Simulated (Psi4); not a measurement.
**CH2Cl2 (dichloromethane) at BLYP/aug-cc-pVDZ**

What is the vertical ionisation energy of CH2Cl2 (dichloromethane) at BLYP/aug-cc-pVDZ? 

The calculation is run with Psi4 1.11.

**Measured values to compare with.**

From NIST CCCBDB, for the gas: dipole moment 1.6 D.

How close the calculation comes is told below.

## 1. The system as given

CH2Cl2 has 5 atoms, charge 0, and is taken as a singlet. As SMILES, `ClCCl`. The shape is that of a PBE0-D4/def2-TZVP optimisation.

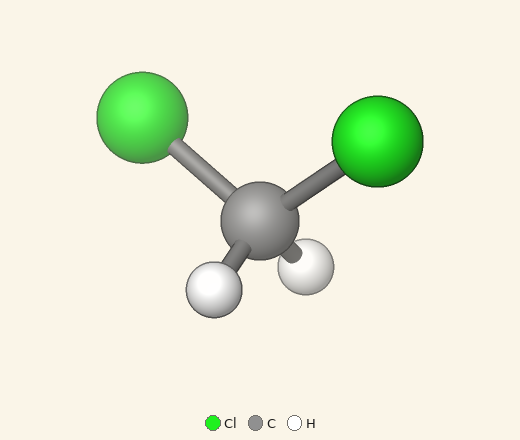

Viewed from a chosen angle; chlorine green, carbon grey, hydrogen white.

## 2. Energy and gradient at BLYP/aug-cc-pVDZ

The input, input.dat:

```
memory 1600 MB

molecule {
  0 1
  Cl
  C 1 1.762328
  Cl 2 1.762332 1 112.89516
  H 2 1.08572 1 108.14232 3 119.60839
  H 2 1.085714 4 111.42011 1 -118.72019
  symmetry c1
  no_reorient
  no_com
}

set basis aug-cc-pVDZ
set puream true
set e_convergence 1e-09
set d_convergence 1e-08
set scf_type pk
set dft_radial_points 99
set dft_spherical_points 590

result, w = gradient('blyp', return_wfn=True)
oeprop(w, 'QUADRUPOLE', 'MULLIKEN_CHARGES', 'MAYER_INDICES')
```

Run with:

```bash
psi4 -n 1 input.dat output.dat
```

output.dat:

```text
[...]
  Running in c1 symmetry.
[...]
  Nuclear repulsion =  134.840205172746010
[...]
  Multiplicity = 1
[...]
  Nalpha       = 21
  Nbeta        = 21
[...]
    Number of basis functions: 95
[...]
   @RKS iter   1:  -959.45605241961073    1.06195e-01   6.95859e-03 DIIS/ADIIS
[...]
   @RKS iter  10:  -959.68820775207894   -3.70619e-11   7.29334e-09 DIIS
[...]
    Orbital Energies [Eh]
    ---------------------
    Doubly Occupied:
       1A   -100.762477     2A   -100.762476     3A    -10.041077
       4A     -9.192421     5A     -9.192390     6A     -7.025598
       7A     -7.025594     8A     -7.014108     9A     -7.014107
      10A     -7.013551    11A     -7.013550    12A     -0.831962
      13A     -0.757226    14A     -0.601837    15A     -0.447692
      16A     -0.420571    17A     -0.408427    18A     -0.291411
      19A     -0.286451    20A     -0.271485    21A     -0.264971
[...]
  @RKS Final Energy:  -959.68820775207894
   => Energetics <=
    Nuclear Repulsion Energy =            134.8402051727460105
    One-Electron Energy =               -1591.1868977921408259
    Two-Electron Energy =                 559.2737306016501861
    DFT Exchange-Correlation Energy =     -62.6152457343342306
    Empirical Dispersion Energy =           0.0000000000000000
    VV10 Nonlocal Energy =                  0.0000000000000000
    Total Energy =                       -959.6882077520789380
[...]
  -Total Gradient:
     Atom            X                  Y                   Z
    ------   -----------------  -----------------  -----------------
       1        0.000000334393    -0.001280732187     0.023464937177
       2       -0.000004008536    -0.010943956231    -0.007259335351
       3        0.000000161577     0.021116953818    -0.010308277483
       4       -0.007596838908    -0.004449804919    -0.002951252049
       5        0.007600351539    -0.004451593323    -0.002952128610
[...]
 Multipole Moments:
 ------------------------------------------------------------------------------------
     Multipole            Electronic (a.u.)      Nuclear  (a.u.)        Total (a.u.)
 ------------------------------------------------------------------------------------
 L = 1.  Multiply by 2.5417464519 to convert [e a0] to [Debye]
 Dipole X            :         -0.0000093            0.0000106            0.0000013
 Dipole Y            :         -1.9429477            2.4712218            0.5282741
 Dipole Z            :         -1.2885738            1.6389198            0.3503460
 Magnitude           :                                                    0.6338895
 L = 2.  Multiply by 1.3450342976 to convert [e a0^2] to [Debye ang]
 Quadrupole XX       :        -29.4235742            5.7468309          -23.6767433
 Quadrupole XY       :         -0.0000377            0.0000362           -0.0000016
[...]
  Mulliken Charges: (a.u.)
   Center  Symbol    Alpha    Beta     Spin     Total
       1    CL     8.49827  8.49827  0.00000  0.00346
       2     C     2.87768  2.87768  0.00000  0.24464
       3    CL     8.49827  8.49827  0.00000  0.00346
       4     H     0.56289  0.56289  0.00000 -0.12577
       5     H     0.56289  0.56289  0.00000 -0.12579
   Total alpha = 21.00000, Total beta = 21.00000, Total charge =  0.00000
  Mayer Bond Indices:
[...]
```

Run time: 27 s. Hardware: 1 thread of Intel Xeon 6975P-C (Granite Rapids), shared host; peak memory 0.83 GiB.

## 3. The doublet cation, same level

The input, calc.in:

```
memory 1600 MB

molecule {
  1 2
  Cl     1.630750    -0.338670     0.265360
  C     -0.101090    -0.082670     0.062890
  Cl    -0.474220     1.284450    -0.984760
  H     -0.525010    -0.976700    -0.384090
  H     -0.530410     0.113600     1.040610
  units angstrom
  symmetry c1
  no_reorient
  no_com
}

set {
  basis                aug-cc-pVDZ
  reference            uks
  puream               true
  e_convergence        1e-09
  d_convergence        1e-08
  scf_type             pk
  dft_radial_points    99
  dft_spherical_points 590
  maxiter              100
}

energy_value, wavefunction = gradient("blyp", return_wfn=True)
oeprop(wavefunction, "MAYER_INDICES", "LOWDIN_CHARGES", "DIPOLE")
```

Run with:

```bash
psi4 -i calc.in -o calc.out -n 1
```

calc.out:

```text
[...]
  Running in c1 symmetry.
[...]
  Nuclear repulsion =  134.840211842416522
[...]
  Multiplicity = 2
[...]
  Nalpha       = 21
  Nbeta        = 20
[...]
    Number of basis functions: 95
[...]
   @UKS iter   1:  -959.08503448559816    4.77213e-01   6.67040e-03 ADIIS/DIIS
[...]
   @UKS iter  13:  -959.30100699005038   -3.41061e-13   2.30298e-09 DIIS
[...]
   @S^2 Observed:                7.511393094E-01
[...]
    Orbital Energies [Eh]
    ---------------------
    Alpha Occupied:
       1A   -101.049332     2A   -101.049332     3A    -10.299012
       4A     -9.475901     5A     -9.475871     6A     -7.307253
       7A     -7.307250     8A     -7.304278     9A     -7.304277
      10A     -7.294657    11A     -7.294656    12A     -1.099574
      13A     -1.029068    14A     -0.864040    15A     -0.709468
      16A     -0.676802    17A     -0.666645    18A     -0.563721
      19A     -0.546361    20A     -0.538816    21A     -0.527312
    Alpha Virtual:
      22A     -0.285973    23A     -0.248197    24A     -0.198509
      25A     -0.162206    26A     -0.132554    27A     -0.126630
[...]
  @UKS Final Energy:  -959.30100699005038
   => Energetics <=
    Nuclear Repulsion Energy =            134.8402118424165224
    One-Electron Energy =               -1579.8367501387006087
    Two-Electron Energy =                 547.9683024165278766
    DFT Exchange-Correlation Energy =     -62.2727711102941583
    Empirical Dispersion Energy =           0.0000000000000000
    VV10 Nonlocal Energy =                  0.0000000000000000
    Total Energy =                       -959.3010069900503822
[...]
  -Total Gradient:
     Atom            X                  Y                   Z
    ------   -----------------  -----------------  -----------------
       1       -0.007862279421     0.007750092023    -0.005960883633
       2       -0.023059884820    -0.018856557849     0.014347617221
       3        0.009986360683    -0.006012113262     0.004638862644
       4        0.010424529460     0.017932119070     0.005729818492
       5        0.010518949366    -0.000807262839    -0.018760189560
[...]
 Multipole Moments:
 ------------------------------------------------------------------------------------
     Multipole            Electronic (a.u.)      Nuclear  (a.u.)        Total (a.u.)
 ------------------------------------------------------------------------------------
 L = 1.  Multiply by 2.5417464519 to convert [e a0] to [Debye]
 Dipole X            :        -33.7150528           34.0132750            0.2982222
 Dipole Y            :        -27.5712692           27.8151434            0.2438742
 Dipole Z            :         20.9717625          -21.1572603           -0.1854979
 Magnitude           :                                                    0.4275752
[...]
```

Run time: 36 s. Hardware: 1 thread of Intel Xeon 6975P-C (Granite Rapids), shared host; peak memory 0.83 GiB.

## 4. Results

At BLYP/aug-cc-pVDZ:

| quantity | value |
| --- | --- |
| singlet CH2Cl2: total energy | -959.68821 Eh |
| singlet CH2Cl2: dipole moment | 1.61 D |
| singlet CH2Cl2: HOMO energy | -7.21 eV |
| singlet CH2Cl2: LUMO energy | -1.26 eV |
| singlet CH2Cl2: HOMO–LUMO gap | 5.95 eV |
| singlet CH2Cl2: largest force on an atom | 1.208 eV/Å |
| doublet cation: total energy | -959.30101 Eh |
| doublet cation: HOMO energy (highest over α and β) | -14.17 eV |
| doublet cation: LUMO energy (lowest over α and β) | -13.91 eV |
| doublet cation: ⟨S²⟩ | 0.751 |
| doublet cation: largest force on an atom | 1.700 eV/Å |
| vertical ionisation energy (to the doublet cation) | 10.536 eV |

Removing an electron at fixed nuclei costs 10.54 eV (243 kcal/mol). The largest force (singlet CH2Cl2) is 1.21 eV/Å: the shape isn't a stationary point for this species at this level. The negative HOMO energy of the first species, 7.21 eV, lies 3.33 eV below that difference. At BLYP/aug-cc-pVDZ: The measured dipole moment is 1.60 D (NIST CCCBDB); the computed value is 0.01 D (0.7 %) too high.
